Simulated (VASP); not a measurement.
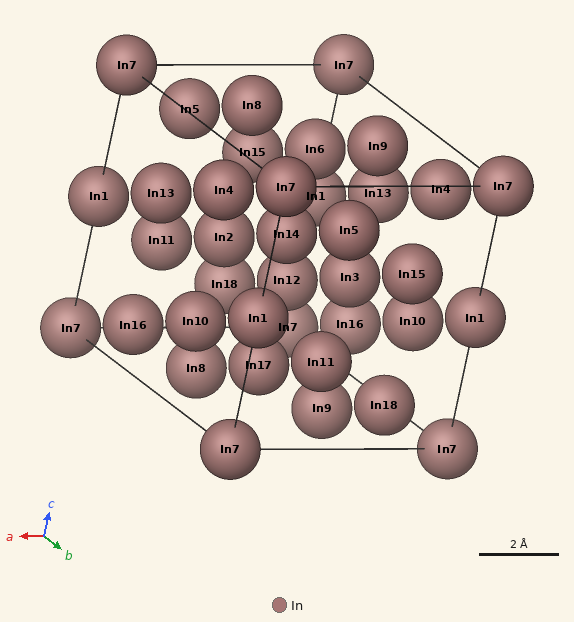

**Figure 1.** The structure (spheres-only view of the reduced cell, seen at an oblique angle; atoms are numbered from 1 in the order of the input).

Core levels calculation of In (part 1 of 3)

In (I4/mmm, 18 atoms in the cell), computed with Kohn-Sham DFT of a periodic cell, PBEsol, VASP PAW PBE potentials, recommended, no spin polarisation (VASP 6.6.1).

The structure derives from an entry of the Crystallography Open Database.

### INCAR
```
ALGO = Normal ; EDIFF = 1E-6
ENCUT = 300 ; GGA = PS
ICORELEVEL = 1 ; ISIF = 2
ISMEAR = 1 ; KPAR = 4
LASPH = True ; LCHARG = False
LREAL = False ; LWAVE = False
NELM = 100 ; PREC = Accurate
SIGMA = 0.1
```

### KPOINTS
```
k-points
0
Gamma
  6 4 5
```

### POSCAR
```
In
1.0
   -1.6254700000      1.6254700000      7.4211000000
    6.5018800000     -6.5018800000      0.0000000000
    4.8764100000      4.8764100000     -7.4211000000
In
18
Direct
    0.0000000000      0.5000000000      0.0000000000
    1.0000000000      0.5000000000      0.3333333333
    0.0000000000      0.5000000000      0.6666666667
    0.3333333333      0.8333333333      0.0000000000
    0.3333333333      0.8333333333      0.3333333333
    0.3333333333      0.8333333333      0.6666666667
    0.0000000000      0.0000000000      0.0000000000
    0.0000000000      0.0000000000      0.3333333333
    0.0000000000      0.0000000000      0.6666666667
    0.3333333333      0.3333333333      0.0000000000
    0.3333333333      0.3333333333      0.3333333333
    0.3333333333      0.3333333333      0.6666666667
    0.6666666667      0.6666666667      1.0000000000
    0.6666666667      0.6666666667      0.3333333333
    0.6666666667      0.6666666667      0.6666666667
    0.6666666667      0.1666666667      0.0000000000
    0.6666666667      0.1666666667      0.3333333333
    0.6666666667      0.1666666667      0.6666666667
```

Machine: 4 threads of Intel Xeon (Granite Rapids), 64 GiB of memory available, shared host.

Command:
```bash
cat potpaw_PBE.64/In_d/POTCAR > POTCAR
mpirun -np 4 vasp_std > vasp.out
```

### OSZICAR
```
N       E                     dE             d eps       ncg     rms          rms(c)
DAV:   1     0.237429725628E+04    0.23743E+04   -0.77489E+04 17368   0.165E+03
DAV:   2     0.284877150403E+03   -0.20894E+04   -0.20595E+04 17360   0.492E+02
DAV:   3    -0.323914275420E+02   -0.31727E+03   -0.30704E+03 18084   0.214E+02
DAV:   4    -0.535812314209E+02   -0.21190E+02   -0.20597E+02 19936   0.601E+01
DAV:   5    -0.543717333547E+02   -0.79050E+00   -0.78811E+00 26232   0.885E+00    0.989E+00
DAV:   6    -0.537793086485E+02    0.59242E+00   -0.14464E+00 22012   0.730E+00    0.440E+00
DAV:   7    -0.536521584758E+02    0.12715E+00   -0.31696E-01 21332   0.323E+00    0.124E+00
DAV:   8    -0.536394991143E+02    0.12659E-01   -0.18984E-02 24060   0.667E-01    0.142E-01
DAV:   9    -0.536395421956E+02   -0.43081E-04   -0.89542E-04 22156   0.150E-01    0.468E-02
DAV:  10    -0.536395736713E+02   -0.31476E-04   -0.56070E-05 27832   0.260E-02    0.250E-02
DAV:  11    -0.536395597107E+02    0.13961E-04   -0.28112E-06 14100   0.764E-03    0.639E-03
DAV:  12    -0.536395585731E+02    0.11375E-05   -0.28611E-07 10632   0.295E-03    0.100E-03
DAV:  13    -0.536395584227E+02    0.15038E-06   -0.10452E-07 10544   0.172E-03
   1 F= -.53639558E+02 E0= -.53641842E+02  d E =0.685048E-02
```

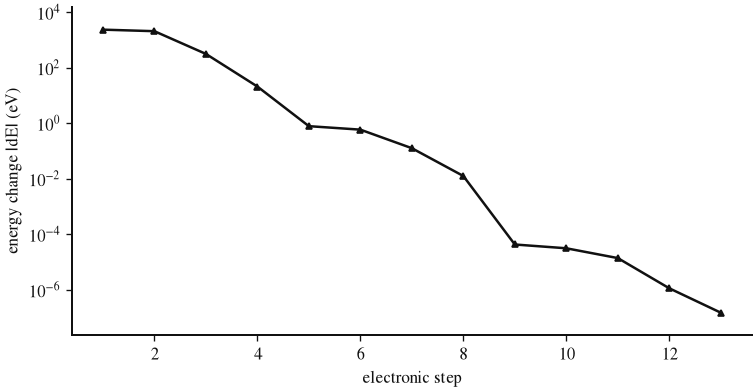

**Figure 2.** Convergence of the self-consistent field: energy change |dE| against the electronic step. It takes 13 electronic steps.

### Parts of OUTCAR
```
EDIFF = 1E-6
   ENCUT = 300
   GGA = PS
   ISIF = 2
   ISMEAR = 1
   LASPH = True
   LREAL = False
   NELM = 100
   PREC = Accurate

 ion  position               nearest neighbor table
   1  0.000  0.500  0.000-   5 3.25  18 3.25  15 3.25  11 3.25   3 3.38   4 3.38  16 3.38   2 3.38
                            13 3.38  10 3.38  14 3.38  12 3.38
   2  0.000  0.500  0.333-  16 3.25  13 3.25   6 3.25  12 3.25   1 3.38   5 3.38  17 3.38  11 3.38
                            14 3.38  15 3.38  10 3.38   3 3.38
   3  0.000  0.500  0.667-   4 3.25  10 3.25  17 3.25  14 3.25   6 3.38   1 3.38  18 3.38  12 3.38
                            15 3.38  11 3.38  13 3.38   2 3.38
   4  0.333  0.833  0.000-  14 3.25   3 3.25   9 3.25  17 3.25   1 3.38   5 3.38   6 3.38  15 3.38
                             7 3.38  13 3.38   8 3.38  16 3.38
   5  0.333  0.833  0.333-   1 3.25   7 3.25  15 3.25  18 3.25   4 3.38   2 3.38  13 3.38   8 3.38
                            14 3.38   9 3.38   6 3.38  17 3.38
   6  0.333  0.833  0.667-  13 3.25   2 3.25  16 3.25   8 3.25  14 3.38   3 3.38   4 3.38   9 3.38
                            15 3.38   7 3.38  18 3.38   5 3.38
   7  0.000  0.000  0.000-  11 3.25  15 3.25   5 3.25  18 3.25   8 3.38  13 3.38   9 3.38  10 3.38
                            16 3.38   4 3.38  17 3.38   6 3.38
   8  0.000  0.000  0.333-  13 3.25  16 3.25  12 3.25   6 3.25  11 3.38  14 3.38   7 3.38   5 3.38
                            17 3.38  18 3.38   4 3.38   9 3.38
   9  0.000  0.000  0.667-  10 3.25   4 3.25  14 3.25  17 3.25   7 3.38  15 3.38  12 3.38   6 3.38
                            18 3.38   5 3.38  16 3.38   8 3.38
  10  0.333  0.333  0.000-  17 3.25   9 3.25   3 3.25  14 3.25  12 3.38   7 3.38  11 3.38  18 3.38
                             1 3.38  16 3.38   2 3.38  13 3.38
  11  0.333  0.333  0.333-   7 3.25   1 3.25  18 3.25  15 3.25   8 3.38  10 3.38  16 3.38   2 3.38
                            17 3.38   3 3.38  12 3.38  14 3.38
  12  0.333  0.333  0.667-  16 3.25  13 3.25   8 3.25   2 3.25  17 3.38  10 3.38   9 3.38   3 3.38
                            18 3.38   1 3.38  15 3.38  11 3.38
  13  0.667  0.667  0.000-   6 3.25   8 3.25   2 3.25  12 3.25   5 3.38   7 3.38  14 3.38  15 3.38
                             1 3.38   4 3.38   3 3.38  10 3.38
  14  0.667  0.667  0.333-   4 3.25   9 3.25  10 3.25   3 3.25   6 3.38   8 3.38  13 3.38   2 3.38
                             5 3.38   1 3.38  15 3.38  11 3.38
  15  0.667  0.667  0.667-   7 3.25   5 3.25   1 3.25  11 3.25   9 3.38   4 3.38  13 3.38   3 3.38
                             6 3.38   2 3.38  14 3.38  12 3.38
  16  0.667  0.167  0.000-  12 3.25   2 3.25   8 3.25   6 3.25  11 3.38   1 3.38  17 3.38  18 3.38
                             7 3.38  10 3.38   9 3.38   4 3.38
  17  0.667  0.167  0.333-  10 3.25   4 3.25   3 3.25   9 3.25  12 3.38   2 3.38  16 3.38   8 3.38
                            11 3.38   7 3.38  18 3.38   5 3.38
  18  0.667  0.167  0.667-   1 3.25   7 3.25  11 3.25   5 3.25   3 3.38  10 3.38  16 3.38   9 3.38
                            12 3.38   8 3.38  17 3.38   6 3.38

  LATTYP: Found a triclinic cell.
 ALAT       =     9.7528200000
 B/A-ratio  =     2.1528010445
 C/A-ratio  =     0.7453559925
 COS(alpha) =     0.0346226138
 COS(beta)  =     0.4472135955
 COS(gamma) =     0.8516036993

  Lattice vectors:

 A1 = (   9.7528200000,   0.0000000000,   0.0000000000)
 A2 = (  17.8801700000,  -8.1273500000,  -7.4211000000)
 A3 = (   3.2509400000,   6.5018800000,   0.0000000000)

Analysis of symmetry for initial positions (statically):
=====================================================================
 Subroutine PRICEL returns following result:

  LATTYP: Found a body centered tetragonal cell.
 ALAT       =     3.2509400000
 C/A-ratio  =     1.5218367609

  Lattice vectors:

 A1 = (  -1.6254700002,   1.6254700002,   2.4736999998)
 A2 = (   1.6254699998,  -1.6254699998,   2.4736999998)
 A3 = (   1.6254699998,   1.6254699998,  -2.4736999998)

  18 primitive cells build up your supercell.

 Routine SETGRP: Setting up the symmetry group for a
 triclinic supercell.

 Subroutine GETGRP returns: Found  2 space group operations
 (whereof  2 operations were pure point group operations)
 out of a pool of  2 trial point group operations.

The static configuration has the point symmetry S_2 .

Analysis of symmetry for dynamics (positions and initial velocities):
=====================================================================
 Subroutine PRICEL returns following result:

  LATTYP: Found a body centered tetragonal cell.
 ALAT       =     3.2509400000
 C/A-ratio  =     1.5218367609

  Lattice vectors:

 A1 = (  -1.6254700002,   1.6254700002,   2.4736999998)
 A2 = (   1.6254699998,  -1.6254699998,   2.4736999998)
 A3 = (   1.6254699998,   1.6254699998,  -2.4736999998)

  18 primitive cells build up your supercell.

 Routine SETGRP: Setting up the symmetry group for a
 triclinic supercell.

 Subroutine GETGRP returns: Found  2 space group operations
 (whereof  2 operations were pure point group operations)
 out of a pool of  2 trial point group operations.

The dynamic configuration has the point symmetry S_2 .

 Subroutine INISYM returns: Found  2 space group operations
 (whereof  2 operations are pure point group operations),
 and found    18 'primitive' translations

----------------------------------------------------------------------------------------

                                     Primitive cell

  volume of cell :      26.1436

  direct lattice vectors                    reciprocal lattice vectors
    -1.625470000  1.625470000  2.473700000     0.000000000  0.307603339  0.202126369
     1.625470000 -1.625470000  2.473700000     0.307603339  0.000000000  0.202126369
     1.625470000  1.625470000 -2.473700000     0.307603339  0.307603339 -0.000000000

  length of vectors
     3.376906444  3.376906444  3.376906444     0.368069129  0.368069129  0.435016814

  position of ions in fractional coordinates (direct lattice)
     1.000000000  0.000000000  0.000000000

  ion indices of the primitive-cell ions
   primitive index   ion index
                 1           1

----------------------------------------------------------------------------------------

 KPOINTS: k-points

Automatic generation of k-mesh.
 Grid dimensions read from file:
 generate k-points for:    6    4    5

 Generating k-lattice:

  Cartesian coordinates                     Fractional coordinates (reciprocal lattice)
     0.017089074  0.017089074  0.022458485     0.166666667  0.000000000  0.000000000
     0.025633612 -0.012816806  0.008421932     0.000000000  0.250000000 -0.000000000
     0.020506889  0.020506889  0.000000000     0.000000000  0.000000000  0.200000000

  Length of vectors
     0.032991764  0.029871081  0.029001121

  Shift w.r.t. Gamma in fractional coordinates (k-lattice)
     0.000000000  0.000000000  0.000000000

 Subroutine IBZKPT returns following result:
 ===========================================

 Found     62 irreducible k-points:

 Following reciprocal coordinates:
            Coordinates               Weight
  0.000000  0.000000  0.000000      1.000000
  0.166667  0.000000 -0.000000      2.000000
  0.333333  0.000000 -0.000000      2.000000
  0.500000  0.000000  0.000000      1.000000
  0.000000  0.250000  0.000000      2.000000
  0.166667  0.250000  0.000000      2.000000
  0.333333  0.250000 -0.000000      2.000000
  0.500000  0.250000  0.000000      2.000000
 -0.333333  0.250000  0.000000      2.000000
 -0.166667  0.250000  0.000000      2.000000
  0.000000  0.500000  0.000000      1.000000
  0.166667  0.500000  0.000000      2.000000
  0.333333  0.500000  0.000000      2.000000
  0.500000  0.500000  0.000000      1.000000
  0.000000  0.000000  0.200000      2.000000
  0.166667  0.000000  0.200000      2.000000
  0.333333  0.000000  0.200000      2.000000
  0.500000  0.000000  0.200000      2.000000
 -0.333333  0.000000  0.200000      2.000000
 -0.166667  0.000000  0.200000      2.000000
  0.000000  0.250000  0.200000      2.000000
  0.166667  0.250000  0.200000      2.000000
  0.333333  0.250000  0.200000      2.000000
  0.500000  0.250000  0.200000      2.000000
 [... further k-points ...]
   k-points           NKPTS =     62   k-points in BZ     NKDIM =     62   number of bands    NBANDS=    140
   number of dos      NEDOS =    301   number of ions     NIONS =     18
   total plane-waves  NPLWV = 155520
   dimension x,y,z NGX =    48 NGY =   54 NGZ =   60
   dimension x,y,z NGXF=    96 NGYF=  108 NGZF=  120
   ions per type =              18
   NGX,Y,Z   is equivalent  to a cutoff of  10.27,  9.76,  9.85 a.u.
   NGXF,Y,Z  is equivalent  to a cutoff of  20.54, 19.53, 19.69 a.u.
 SYSTEM =  unknown system
   PREC   = accura    normal or accurate (medium, high low for compatibility)
   ISTART =      0    job   : 0-new  1-cont  2-samecut
   ICHARG =      2    charge: 1-file 2-atom 10-const
   ISPIN  =      1    spin polarized calculation?
   LNONCOLLINEAR =      F non collinear calculations
   LSORBIT =      F    spin-orbit coupling
   LASPH  =      T    aspherical Exc in radial PAW
   ENCUT  =  300.0 eV  22.05 Ry    4.70 a.u.  10.97 12.99 14.31*2*pi/ulx,y,z
   NELM   =    100;   NELMIN=  2; NELMDL= -5     # of ELM steps
   EDIFF  = 0.1E-05   stopping-criterion for ELM
   LREAL  =      F    real-space projection
   EDIFFG = 0.1E-04   stopping-criterion for IOM
   NSW    =      0    number of steps for IOM
   IBRION =     -1    ionic relax: 0-MD 1-quasi-New 2-CG
   NFREE  =      0    steps in history (QN), initial steepest desc. (CG)
   ISIF   =      2    stress and relaxation
   ISYM   =      2    0-nonsym 1-usesym 2-fastsym
   POTIM  = 0.5000    time-step for ionic-motion
   TEBEG  =    0.0;   TEEND  =   0.0 temperature during run
   PSTRESS=    0.0 pullay stress
   NELECT =     234.0000    total number of electrons
   NUPDOWN=      -1.0000    fix difference up-down
   EMIN   =  10.00;   EMAX   =-10.00  energy-range for DOS
   EFERMI =   0.00;   METHOD = LEGACY
   ISMEAR =     1;   SIGMA  =   0.10  broadening in eV -4-tet -1-fermi 0-gaus
   EFERMI_NEDOS =   21; number of points for ismear=-14 and -15
   IALGO  =     38    algorithm
   IMIX   =      4    mixing-type and parameters
     AMIX     =   0.40;   BMIX     =  1.00
     AMIX_MAG =   1.60;   BMIX_MAG =  1.00
  volume/ion in A,a.u.               =      26.14       176.43
  Fermi-wavevector in a.u.,A,eV,Ry     =   1.296983  2.450943 22.887245  1.682165
  Thomas-Fermi vector in A             =   2.428405
   LORBIT       =      0    0 simple, 1 ext, 2 COOP (PROOUT), +10 PAW based schemes
   GGA     = PS    functional components
   LHFCALC =     F    Hartree Fock is set to
   AEXX    =    0.0000 exact exchange contribution
   IVDW    =     0    specifies the selected vdW correction
   LEPSILON=     F    determine dielectric tensor
   LRPA    =     F    only Hartree local field effects (RPA)
 non-spin polarized calculation
 Methfessel and Paxton  Order N= 1 SIGMA  =   0.10
  energy-cutoff  :      300.00
  volume of cell :      470.58
 maximum number of plane-waves:      5572
 NGX is ok and might be reduce to    48
   NGX = 21   NGY = 25   NGZ = 29

 number of electron     233.9999889 magnetization

 Free energy of the ion-electron system (eV)
  ---------------------------------------------------
  ext. energy  EPLUGINS =         0.00000000
  ---------------------------------------------------
  free energy    TOTEN  =       -53.63955842 eV

  energy without entropy =      -53.64640891  energy(sigma->0) =      -53.64184192
```

Run time: the VASP run behind this (18 atoms in its input) needed 5.3 min (wall time) on 4 MPI ranks of Intel Xeon 6975P-C (Granite Rapids). The machine was shared with other jobs, which can slow a run.
